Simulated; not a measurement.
# V_C (+4) in a 80-atom cell of MgB2C2 (Pnnm), part 2 of 2

One charge state (+4) of a vacancy in MgB2C2 (Pnnm), run in a cell of 80 host atoms with 1 C taken out.

Plane-wave PAW DFT, PBEsol; relaxation and single points of a defect supercell at fixed charge in a uniform background.

So far: Starting point; Geometry, PBEsol.

### 3. Single point

Level of this step: plane-wave PAW DFT, PBEsol; single point of a charged defect supercell on the structure relaxed with PBEsol.

The relaxed structure is kept and the sampling changed to a 2×2×2 shifted mesh. This run also reports how far each state near the gap is spread.

The sampling is now a 2×2×2 shifted mesh.

qp4.point/input.yaml reads:

```yaml
crystal:
  checkpoint: "../qp4.relax.run"
  host: checkpoint
total_charge: 4
basis:
  ecutwfc: 420
  xc_grid: 2
hamiltonian:
  xc: pbesol
kpoints:
  mp_grid: { grid: [2, 2, 2], shift: [0.5, 0.5, 0.5] }
scf:
  occupations: { method: fermi_dirac, width: 0.01 }
  max_iter: 60
output:
  forces: true
  eigenvalues: true
  charged_corrections:
    epsilon: [10.49, 6.47, 9.37]
    static_epsilon: [15.98, 10.31, 13.23]
    defect_position: [0.497092, 0.282568, 0.625]
  eigenstates: { localisation: true }
  populations: true
  band_densities: [{ bands: [v1, v1] }, { bands: [c1, c1] }]
  write_density: true
  write_potential: true
  volumetric_format: npy
  elf: true
checkpoint:
  read: "../qp4.relax.run"
  write: "../qp4.point.run"
  compress: false
  write_wavefunctions: false
  write_every: 100000
```

The run is started by

```bash
> dft run input.yaml --threads 4 --pin off --max-ram 6594MiB --backend cpu --events-out ev --progress --plain --runs-dir out
```

Numbers of over 12 decimals in the logs are rounded to 6 here.

Log:

```text
[...]
crystal.checkpoint: the structure is that of <dir>, a `relax` run, at its step 14: its result, under pbesol at a charge of 4 e; 79 atoms read, 0 with a starting moment; crystal.structure_sha256 for this input is
[...]
Crystal: 79 atoms, lattice volume = 732.606 Å³
Basis set: ecut = 420 eV, 14317 PW (Γ), exchange–correlation on 120×120×150 points (8 copies of the dense FFT grid, shifted against one another)
Bands: 267, of which v1, the nominal top of the filled ones, is band 188 counted from 1 (187 counted from 0)
Symmetry: 1 space group operations
[...]
k-points: 4 of 8 (time reversal used)
[...]
Stability of the state it starts from, as read at its close in the unpolarized treatment: not read negative (Ritz values of 1 − χ₀K, real part plus size of imaginary part, from 1.1 to 1.4, by its mixing steps under no symmetry)
[...]
iter 1 solved again at ethr=1.61e-4 eV; its pass at ethr=3.10e-3 eV (dr2=6.04e-1 eV) is discarded
[...]
SCF iter  10: F=-43165.267592 eV  HF=-43165.267592 eV  |F-HF|=1.16e-10  |Δ(HF+E_count)|=   8.34e-9  Δρ=1.92e-7  dr2=2.32e-10  ethr=2.66e-11  ⟨swp⟩=18.5  Hψ=8578  notcnv=0
SCF 1 converged in 10 iterations: F = -43165.267592 eV  dr2 = 2.32e-10
[...]
SCF converged after 10 iterations
Free energy (F): -43165.267592 eV
[...]
Internal energy: -43165.257825 eV  (E = F + TS)
E sigma→0 (E₀):  -43165.262708 eV
Entropy (-TS):   -0.009768 eV (-0.124 meV/atom)
Fermi energy:    7.517165 eV
[...]
--- Forces (eV/Å), atoms counted from 1 ---
  atom   1  Mg     0.01600486    -0.07519203     0.00114487
  atom   2  Mg    -0.02568720    -0.09330645     0.00030307
  [... 39 atoms left out ...]
  atom  42  Mg     0.01987704    -0.13404641    -0.00040339
  [... 1 atom left out ...]
  atom  44  Mg    -0.08096553     0.15968379    -0.05246309
  atom  45  B     -0.42222983    -0.04985259     0.00272217
  [... 6 atoms left out ...]
  atom  52  B      0.03312382     0.01541856    -0.43224656
  [... 3 atoms left out ...]
  atom  56  C      0.29916896     0.19048005     0.08742040
  atom  57  C      0.07848586     0.04512267     0.51977050
  [... 5 atoms left out ...]
  atom  63  Mg    -0.08167917     0.15845036     0.05065787
  [... 7 atoms left out ...]
  atom  71  B      0.04073580     0.01392818     0.44576889
  [... 4 atoms left out ...]
  atom  76  C      0.29963488     0.19134829    -0.08943010
  atom  77  C      0.07659778     0.04513266    -0.52583942
  [... 2 atoms left out ...]
  max |Σ_I F_I| component: 2.13e-6 eV/Å
[...]
F Makov-Payne    = n/a  (the rows are of the electrons' constant alone; dft place-levels tells what screens the charge)
[...]
--- Band table (eV) ---
[...]
[... further k-points left out ...]
--- Löwdin populations: 79 sites ---
  site symbol       q [e]
     0     Mg      8.2951
     1     Mg      8.2954
  [... 39 atoms left out ...]
    41     Mg      8.3328
  [... 1 atom left out ...]
    43     Mg      8.3327
    44      B      3.2188
  [... 6 atoms left out ...]
    51      B      3.0784
  [... 3 atoms left out ...]
    55      C      4.5708
    56      C      4.5839
  [... 5 atoms left out ...]
    62     Mg      8.3328
  [... 7 atoms left out ...]
    70      B      3.0802
  [... 4 atoms left out ...]
    75      C      4.5709
    76      C      4.5837
  [... 2 atoms left out ...]
  spilling = 0.004939 (of n_electrons = 376.000000)
--- Band densities, each state counted as filled ---
  window                                       electrons  max residual (eV)  cut levels
  bands: [v1, v1]                               2.000000             2.7e-9           0
  bands: [c1, c1]                               2.000000             4.5e-5           0
```

Elapsed: 59 s, on 4 threads of Arm Neoverse V2, shared host; peak memory 3.6 GiB.

Reading the cycles: dr2 is the Hartree energy of the density residual (eV), the measure of convergence; HF is the Harris–Foulkes estimate of the energy, which meets the free energy F at convergence.

Under PBEsol at a 2×2×2 shifted mesh the largest force component on this structure is 0.53 eV/Å, so it isn't at rest in these settings.

From eigenstates.tsv, first k-point; energies on the run's zero. The participation number counts the atoms that a state is spread over, of 79; bands count from 0.

```tsv
spin	band	energy (eV)	occupation	participation	largest share on	share
both	182	7.064	2.00	42.3	C37	0.07
both	183	7.090	2.00	42.1	C14	0.06
both	184	7.157	2.00	41.9	C53	0.06
both	185	7.199	2.00	35.2	C73	0.07
both	186	7.291	2.00	40.5	C39	0.04
both	187	7.324	2.00	43.5	B45	0.07
both	188	7.856	0.00	44.5	C14	0.04
both	189	9.056	0.00	26.7	B45	0.12
both	190	9.281	0.00	32.0	B52	0.08
both	191	9.376	0.00	45.4	B71	0.05
both	192	9.637	0.00	45.4	B71	0.05
```

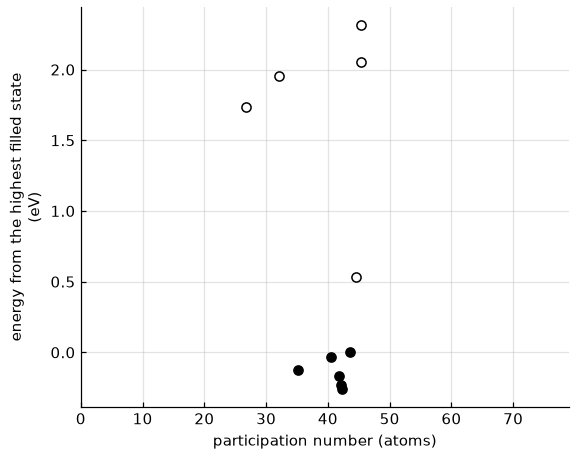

States next to the filling edge at the first k-point: energy against spread. Filled marks are occupied, open marks empty.

Löwdin populations of the atoms near the centre, and their excess over far atoms of the same element, which can also hold differences between inequivalent host sites (the log counts sites from 0):

```tsv
atom	distance from the centre (Å)	electrons	excess
B45	1.68	3.219	0.123
B71	1.81	3.080	-0.016
B52	1.82	3.078	-0.017
Mg63	2.33	8.333	0.037
Mg44	2.33	8.333	0.037
Mg42	2.38	8.333	0.037
C77	2.71	4.584	-0.006
C76	2.71	4.571	-0.019
```

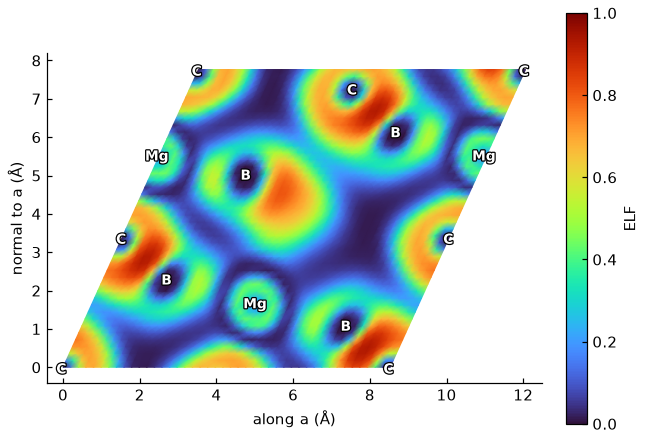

ELF in the ab plane at fractional z = 0.625, through the centre, with atoms of Mg and B and C within 0.45 Å of it. It is the smooth field of the valence electrons, not physical close to the nuclei.

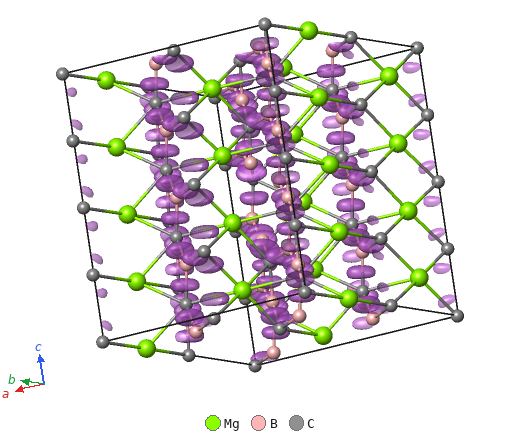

Surface of ELF = 0.85.

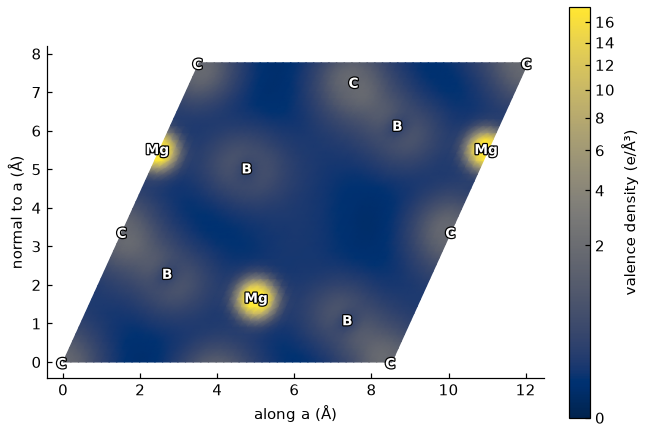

Valence density in the ab plane at fractional z = 0.625, through the centre, with atoms of Mg and B and C within 0.45 Å of it. It is the smooth field of the valence electrons, not physical close to the nuclei. The colour scale is stretched toward low values.

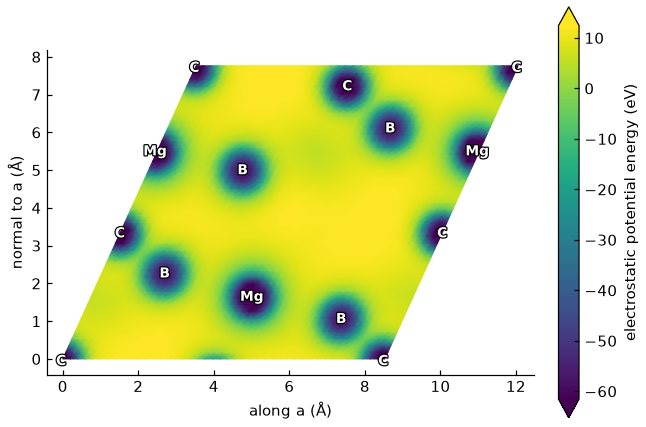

Electrostatic potential energy in the ab plane at fractional z = 0.625, through the centre, with atoms of Mg and B and C within 0.45 Å of it. With pseudopotentials it is smooth inside the atoms' cores, unlike the true potential.

From the caveats of place-levels on the PBEsol run of this state at a 2×2×2 shifted mesh, each cut to its opening words:

- charge +4: how wide its charge is, is not read beside other atoms or cores, and a band state would take no correction
- charge +4: a band-filling correction moves a carrier to the host's band edge, which changes its energy by -1.688 eV
- charge +4: its alignment with the host at atomic sites is doubtful: the mean over the far sites moves by +0.1416 eV from their farther parts to their nearer, more than [...]
- charge +4: the host's ions (past the first shell or, of a walk that freed a part, those that it held) aren't shown at rest: they stand up to 0.077 Å off their sites, 0.25 [...]
- charge +4: its sublattices stand up to 0.0303 Å off the host's, which by the two runs' forces adds about +0.02 eV to its energy against the host's, and moves the band [...]
- charge +4: its displacements don't fall off away from the defect: farther atoms stand 0.026 Å off the host's places

### 4. What came out

* charge: +4
* total moment: none, the run has no spin polarisation
* energy gained in the first finished relaxation of this state as set up: 3.10 eV, from the randomly displaced start
* largest displacement from the ideal sites: 0.24 Å
* atoms nearest to the centre: B 1.68, B 1.81, B 1.82, Mg 2.33, Mg 2.33, Mg 2.38 Å
* states at the filling edge: filled in part

At charge +4 the cell relaxes by 3.10 eV from its start (a figure that depends in part on that start) in its first finished relaxation; after the last one (PBEsol) atoms stand up to 0.24 Å from the ideal sites. place-levels (PBEsol) holds charge +4 at 0 μB, and puts (+4/+3) at -0.15 eV (with band filling) above the valence top, with a gap of 1.27 eV. The energy fell by 3.096 eV from the randomly displaced start; against the sites as typed, B52 ends farthest off, by 0.24 Å, once the mean shift is taken out. Under PBEsol at a 2×2×2 shifted mesh, some levels at the filling edge are filled in part, under a smearing of 0.01 eV. Under PBEsol at a 2×2×2 shifted mesh, the place-levels run that reads this state adds a band-filling term of -1.69 eV, which it does where it finds carriers beyond a band edge of the host. What this leaves open: the images are only 8.5 Å apart; PBEsol makes the gap too small and tends to spread out bound carriers; force components of up to 0.53 eV/Å remain in a run at the final settings.

[Logs are printed without paths, hosts, clocks, repeated set-up lines and the standing remarks that a program may print on its own settings, such as how far it seeks lower states.]

[Hosts, paths, dates, database ids (printed as entryN), source tags and the programs' standing remarks are cut or masked in the printed files.]

[A defect's name tells the site on which it was built; relaxed atoms can leave that site.]

[For some hosts the program warned that the k-mesh of the response run may be too coarse for force constants and the static dielectric constant; such warnings are not shown here.]
